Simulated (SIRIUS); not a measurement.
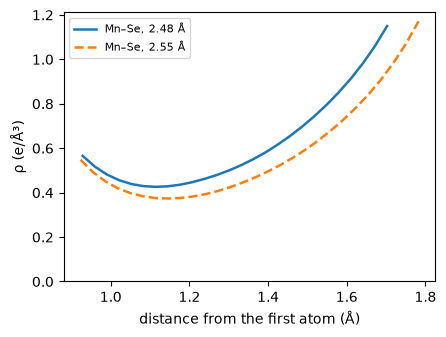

MnSe. Electron density along straight lines between neighbouring atoms. The curves leave out the atomic cores.

Space group P1; not relaxed (largest force 0.3 eV/Å); spin-polarised.

Theory: SIRIUS, Kohn-Sham DFT of a periodic cell, PBE, all-electron FP-LAPW.

The calculation treats all electrons.

```cif
data_structure
_symmetry_space_group_name_H-M 'P 1'
_symmetry_Int_Tables_number 1
_cell_length_a 7.1280
_cell_length_b 4.1154
_cell_length_c 4.1154
_cell_angle_alpha 90.000
_cell_angle_beta 125.264
_cell_angle_gamma 90.000
_cell_volume 98.57
loop_
_atom_site_label
_atom_site_type_symbol
_atom_site_fract_x
_atom_site_fract_y
_atom_site_fract_z
_atom_site_occupancy
Se1 Se 0.24046 0.50000 0.24672 1
Se2 Se 0.74046 0.00000 0.24672 1
Mn1 Mn 0.48067 0.50210 0.98362 1
Mn2 Mn 0.98067 0.00210 0.98362 1
```

> What can be read from the curves?

Mn–Se (2.48 Å): the density is about 0.46 e/Å³ at the midpoint.
Mn–Se (2.55 Å): ρ at the midpoint is about 0.41 e/Å³.

The PBE single point behind this (2 atoms in its input) took 12 min on one thread of Arm Neoverse V1. The host was shared, so the time is rough.
